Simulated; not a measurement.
**Ga$_{4}$CN$_{3}$ (charge +1): single-point calculation**

Ga$_{4}$CN$_{3}$ (defect cell, 8 atoms in the cell, total charge +1), computed with DFT, PBE, plane waves, PAW, no spin polarisation.

The structure derives from a Materials Project entry.

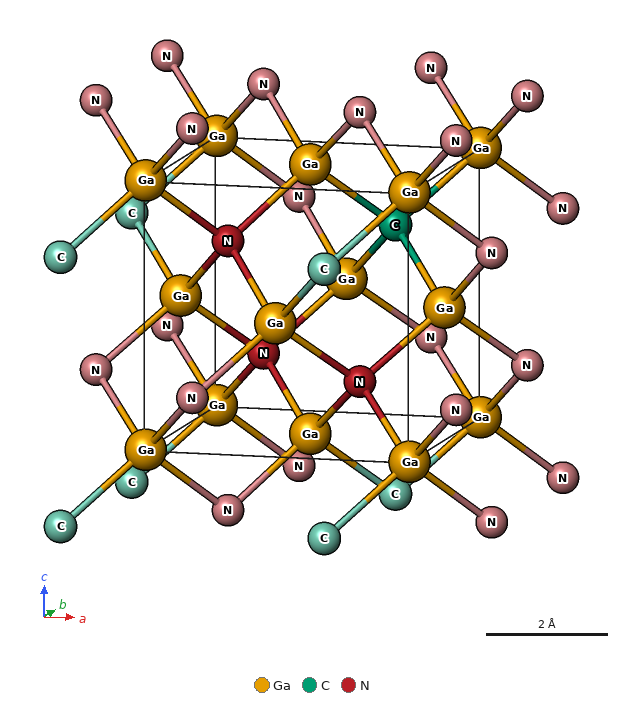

Fig. 1: The structure (ball-and-stick view of the cell of the calculation, seen slightly off an axis; neighbours outside the cell are drawn fainter). Near neighbours in the crystal (not all of them lie inside the picture): Ga has 1 C at 2.00 Å and 3 N at 1.96 Å; C has 4 Ga at 2.00 Å; N has 4 Ga at 1.96 Å.

## Input
```yaml
crystal:
  lattice:
    - [0.0, 4.5484769843, 0.0]
    - [0.0, 0.0, -4.5484769843]
    - [-4.5484769843, 0.0, 0.0]
  atoms:
    - { symbol: Ga, position: [0.4956672145, 1.0043327855, 0.4956672145] }
    - { symbol: Ga, position: [0.0043327855, 1.0043327855, 0.0043327855] }
    - { symbol: Ga, position: [0.4956672145, 0.4956672145, 0.0043327855] }
    - { symbol: Ga, position: [0.0043327855, 0.4956672145, 0.4956672145] }
    - { symbol: C, position: [0.75, 0.75, 0.75] }
    - { symbol: "N", position: [0.25, 0.75, 0.25] }
    - { symbol: "N", position: [0.75, 0.25, 0.25] }
    - { symbol: "N", position: [0.25, 0.25, 0.75] }
  host:
    lattice:
      - [0.0, 2.2742384922, 2.2742384922]
      - [2.2742384922, 0.0, 2.2742384922]
      - [2.2742384922, 2.2742384922, 0.0]
    atoms:
      - { symbol: Ga, position: [0.0, 0.0, 0.0] }
      - { symbol: "N", position: [0.75, 0.75, 0.75] }
total_charge: 1
basis:
  ecutwfc: 420
  xc_grid: 2
kpoints:
  mp_grid: { grid: [3, 3, 3], shift: [0.0, 0.0, 0.0] }
hamiltonian:
  xc: pbe
scf:
  occupations: { method: gaussian, width: 0.01 }
  lower_state_search: light
output:
  forces: true
  eigenvalues: true
```

Launched with:
```bash
dft run input.yaml --threads 4 --pin off --max-ram 8192MiB --backend cpu --events-out ev --progress --plain --runs-dir out
```

## Output
```
Engine: dft, aarch64-unknown-linux-gnu
Pseudopotentials: kind: paw
Pseudopotential: Ga, paw, valence charge 13, recommended cutoff 420 eV (normal), Ga.paw
Pseudopotential: C, paw, valence charge 4, recommended cutoff 420 eV (normal), C.paw
Pseudopotential: N, paw, valence charge 5, recommended cutoff 420 eV (normal), N.paw
Functional definition: PBE
  parameter kappa = 0.804
  parameter beta = 0.06672455060314922
  exchange = pbe_x(kappa = kappa, mu = beta*pi^2/3)
  correlation = pbe_c(beta = beta)
Crystal: 8 atoms, lattice volume = 94.102 Å³
Basis set: ecut = 420 eV, 1839 PW (Γ), exchange–correlation on 64×64×64 points (8 copies of the dense FFT grid, shifted against one another)
Bands: 43, of which v1, the nominal top of the filled ones, is band 35 counted from 1 (34 counted from 0)
Symmetry: 24 space group operations
Space group: P-43m (ITA 215), of the structure as read, at distance tolerance 4.5e-5 Å
k-points: 4 of 27 (time reversal used)
Non-local potential: Ga, projectors of the file, l = 0: 2, l = 1: 2, l = 2: 3, l = 3: 1
Non-local potential: C, projectors of the file, l = 0: 2, l = 1: 2, l = 2: 1
Non-local potential: N, projectors of the file, l = 0: 2, l = 1: 2, l = 2: 1
PAW form: soft (Blöchl's): semilocal exchange-correlation on the pseudo side does not see the compensation charge
PAW one-centre angular grid: Ga, 590 points (default); XC on 64 Gauss nodes
PAW one-centre angular grid: C, 110 points (default); XC on 64 Gauss nodes
PAW one-centre angular grid: N, 110 points (default); XC on 64 Gauss nodes
Initial density: superposition of atomic densities (neutral atoms scaled as one to the charged cell's electrons: chi_scale 0, normalization atom), corrected by the library's trained network
Initial wavefunctions: pseudopotential atomic-orbital guess
Functional: x = pbe(κ = 0.804, μ = 0.2195149727645171), c = pbe(β = 0.06672455060314922)
SCF iter   1: F=—  HF=-16545.520127 eV  |F-HF|=—  |Δ(HF+E_count)|=         —  Δρ=6.29e-2  dr2=3.02e0  ethr=1.77e-3  ⟨swp⟩=5.8  Hψ=626  notcnv=0
preconditioner: auto → Resta (q_TF=auto, 2.597 Å⁻¹)  ε∞=4.5  [insulator: Δε(μ)=0.277 eV  Ē_g=17.041 eV  σ=0.010 eV  W_gap=0.76  n_scr=26 (ndim 8)  ℏωp=32.0 eV  f_vac=0.000  D(μ)=57.40/eV (n_scr^D=1838)  ε∞_Penn≈4.5]
SCF iter   2: F=—  HF=-16544.582030 eV  |F-HF|=—  |Δ(HF+E_count)|=   9.38e-1  Δρ=2.05e-2  dr2=4.77e-1  ethr=1.77e-3  ⟨swp⟩=2.8  Hψ=361  notcnv=0  defer=12
SCF iter   3: F=—  HF=-16544.392721 eV  |F-HF|=—  |Δ(HF+E_count)|=   1.89e-1  Δρ=8.82e-3  dr2=7.83e-2  ethr=6.81e-4  ⟨swp⟩=2.0  Hψ=308  notcnv=0  defer=12
SCF iter   4: F=—  HF=-16544.376699 eV  |F-HF|=—  |Δ(HF+E_count)|=   1.60e-2  Δρ=3.12e-3  dr2=4.58e-3  ethr=1.12e-4  ⟨swp⟩=2.8  Hψ=334  notcnv=0  defer=12
SCF iter   5: F=—  HF=-16544.383487 eV  |F-HF|=—  |Δ(HF+E_count)|=   6.79e-3  Δρ=6.67e-4  dr2=6.68e-4  ethr=6.55e-6  ⟨swp⟩=2.2  Hψ=328  notcnv=0  defer=1
automatic band count: iteration 5 solves 40 bands in place of 43: the levels show a gap, and the empty bands left out lie too high to hold charge; the band table lists the bands solved (type scf.n_extra_bands for more)
SCF iter   6: F=—  HF=-16544.383406 eV  |F-HF|=—  |Δ(HF+E_count)|=   8.11e-5  Δρ=1.73e-4  dr2=2.36e-5  ethr=9.54e-7  ⟨swp⟩=2.0  Hψ=296  notcnv=0  defer=1
SCF iter   7: F=—  HF=-16544.383477 eV  |F-HF|=—  |Δ(HF+E_count)|=   7.10e-5  Δρ=4.34e-5  dr2=2.07e-6  ethr=3.37e-8  ⟨swp⟩=2.0  Hψ=280  notcnv=0  defer=1
SCF iter   8: F=—  HF=-16544.383479 eV  |F-HF|=—  |Δ(HF+E_count)|=   1.94e-6  Δρ=1.01e-5  dr2=1.22e-7  ethr=2.95e-9  ⟨swp⟩=2.0  Hψ=299  notcnv=0  defer=1
SCF iter   9: F=-16544.383479 eV  HF=-16544.383479 eV  |F-HF|=4.80e-10  |Δ(HF+E_count)|=   6.18e-8  Δρ=1.91e-6  dr2=4.30e-9  ethr=1.43e-10  ⟨swp⟩=5.2  Hψ=553  notcnv=0
SCF 1 converged in 9 iterations: F = -16544.383479 eV  dr2 = 4.30e-9
  greatest PAW one-centre occupation: 0.995 electrons in one spin orbital (limit 2), on the Ga atom at site 2 (counted from 0), in its partial waves of l = 2
SCF converged after 9 iterations
Free energy (F): -16544.383479 eV
Harris-Foulkes:  -16544.383479 eV  (|F-HF|=4.80e-10)
Internal energy: -16544.380816 eV  (E = F + TS)
E sigma→0 (E₀):  -16544.382147 eV
Entropy (-TS):   -0.002663 eV (-0.333 meV/atom)
Fermi energy:    9.008046 eV
--- Per-component energies (eV) ---
  E_band       = -58.321696
  E_kinetic    = 924.464449
  E_local      = -7815.408233  (includes V_loc(G=0)·N_el)
  E_nonlocal   = 1871.861736
  E_hartree    = 3595.414195
  E_xc         = -491.258800
  E_vxc        = -503.973435  (∫ρ·V_xc dr)
  E_paw        = -8446.056975  (= ΣΔE_a)
  E_vpaw       = -1726.096437  (= ΣTr[D̂ρ^β])
  E_aug_tail   = -0.000080  (compensation charges beyond the density's cutoff)
  E_ewald      = -6183.397108
  E_smearing   = -0.002663  (= −TS)
  E_closure    = -0.000000  (closes the sum)
  E_deformation_potential = 17.610242  (in the stress; not in F)
  Σ components = -16544.383479   (vs F -16544.383479, Δ=0.00e0)
--- Forces (eV/Å), atoms counted from 1 ---
  atom   1  Ga    -0.00204026     0.00204026     0.00204026
  atom   2  Ga     0.00204026    -0.00204026     0.00204026
  atom   3  Ga     0.00204026     0.00204026    -0.00204026
  atom   4  Ga    -0.00204026    -0.00204026    -0.00204026
  atom   5  C      0.00000000     0.00000000     0.00000000
  atom   6  N      0.00000000     0.00000000     0.00000000
  atom   7  N      0.00000000     0.00000000    -0.00000000
  atom   8  N      0.00000000     0.00000000     0.00000000
  max |Σ_I F_I| component: 1.29e-16 eV/Å
--- Band table (eV) ---
  k-point 0: bands = ["-6.4915", "-5.7058", "-5.7058", "-4.5198", "-4.2096", "-4.2096", "-4.2096", "-4.1164", "-4.1164", "-4.1164", "-3.9453", "-3.9453", "-3.9453", "-3.9172", "-3.9172", "-3.9172", "-3.9084", "-3.9084", "-3.8355", "-3.8355", "-3.8355", "-2.3344", "-2.3344", "-0.0372", "3.2414", "3.2414", "3.2414", "6.4395", "6.4395", "6.4395", "6.9265", "6.9265", "6.9265", "9.5506", "9.5506", "9.5506", "11.2708", "12.9148", "12.9148", "13.6520"]
  k-point 1: bands = ["-6.2255", "-5.7973", "-5.7057", "-4.4824", "-4.1477", "-4.1477", "-4.0788", "-4.0784", "-4.0784", "-4.0553", "-4.0269", "-4.0070", "-4.0070", "-4.0003", "-3.9205", "-3.9205", "-3.8906", "-3.8897", "-3.8691", "-3.8691", "-3.8539", "-3.0023", "-2.1566", "-0.2711", "3.5236", "3.5236", "4.8001", "5.8359", "5.9433", "5.9433", "6.1692", "7.2283", "7.2283", "7.6172", "8.8151", "8.8151", "13.1416", "14.0602", "14.6829", "15.3507"]
  k-point 2: bands = ["-6.0562", "-5.8118", "-5.7619", "-4.4721", "-4.1420", "-4.1396", "-4.1012", "-4.0915", "-4.0798", "-4.0625", "-4.0502", "-3.9989", "-3.9737", "-3.9531", "-3.9480", "-3.9254", "-3.9192", "-3.8895", "-3.8755", "-3.8672", "-3.6285", "-2.8240", "-2.5367", "-0.6717", "3.5179", "4.1569", "4.1687", "5.1143", "5.8569", "6.1121", "6.4480", "7.2039", "7.5055", "7.7113", "8.1112", "9.1568", "14.1123", "15.1742", "15.7178", "15.8211"]
  k-point 3: bands = ["-5.9691", "-5.8200", "-5.8200", "-4.4963", "-4.1419", "-4.1419", "-4.1227", "-4.1112", "-4.1112", "-4.0810", "-4.0810", "-4.0578", "-3.9317", "-3.9234", "-3.9234", "-3.8888", "-3.8888", "-3.8701", "-3.8582", "-3.8582", "-3.3255", "-2.6599", "-2.6599", "-0.6543", "2.8450", "3.0769", "3.0769", "4.2705", "6.8190", "6.8190", "7.5994", "7.8167", "7.8191", "7.8191", "9.0128", "9.0128", "13.8703", "14.9225", "14.9225", "16.0244"]
```

## Key numbers

```csv
quantity,value
outcome,converged
electrons treated,70
free energy,−16544.3835 eV
Fermi energy,9.008 eV
gap on the k-point mesh,none (metallic)
largest force (length of the vector),0.004 eV/Å
hardware,"4 threads of Arm Neoverse V2, 24 GiB of memory available, shared host"
wall time,0.69 s (CPU time 1.9 s)
peak memory,0.35 GiB
```

## Notes

Settings chosen away from the usual ones: scf.lower_state_search set to light.
